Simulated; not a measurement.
# SrHfO₃: Seebeck coefficient of electrons by PBEsol and r²SCAN

SrHfO₃ in the tetragonal space group P4/mbm, with a = 5.720 Å and c = 4.142 Å. The same cell, computed in the unnamed code with PBEsol and r²SCAN; rigid bands, constant relaxation time.

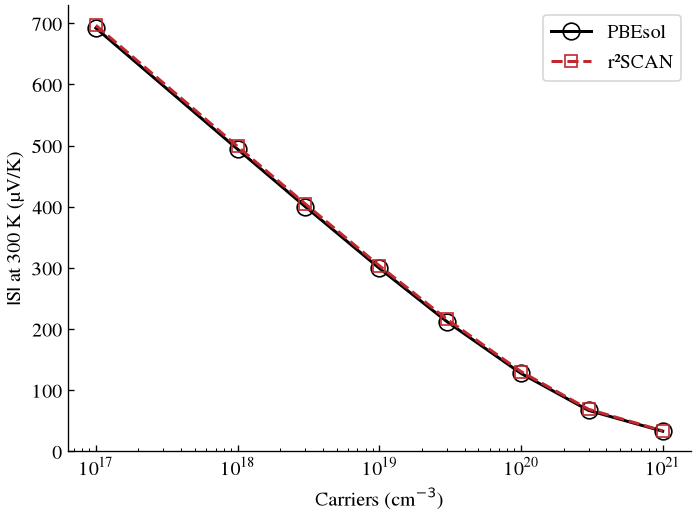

| functional | gap (eV) | |S| at 10²⁰ cm⁻³ (µV/K) |
| --- | --- | --- |
| PBEsol | 3.67 | 128 |
| r²SCAN | 4.32 | 130 |

The gap ranges from 3.67 to 4.32 eV, but |S| of electrons at 10²⁰ cm⁻³ differs by only 3 µV/K: with one kind of carrier S depends on the shape of its own band edge, not on the gap. The runs have no spin–orbit coupling. Whether SrHfO₃ takes this structure at room conditions isn't tested here.

Measured cost of this study's runs, whether or not they are used above (unnamed code, SrHfO3, 10 atoms, cutoff 600 eV), all on 4 threads of AMD EPYC 9R45 (Zen 5), shared host:

| run | level | k-mesh | dense mesh | runs | wall time |
| --- | --- | --- | --- | --- | --- |
| SCF | PBEsol | 4×4×4 | – | 1 | 2.9 s |
| cell relaxation | PBEsol | 4×4×6 | – | 2 | 5.7 to 15 s each |
| SCF, dense-mesh levels and bands, from a saved state | PBEsol | 4×4×6 | 8×8×10 | 1 | 9.5 s |
| SCF and states at listed k-points, from a saved state | PBEsol | 4×4×6 | – | 1 | 12 s |
| SCF | r2SCAN | 4×4×6 | – | 1 | 5.2 s |
| SCF, dense-mesh levels and bands, from a saved state | r2SCAN | 4×4×6 | 8×8×10 | 1 | 14 s |
| SCF and states at listed k-points, from a saved state | r2SCAN | 4×4×6 | – | 1 | 17 s |

Each time is that of one step. Some steps read the files of earlier runs, which need not all be listed here.
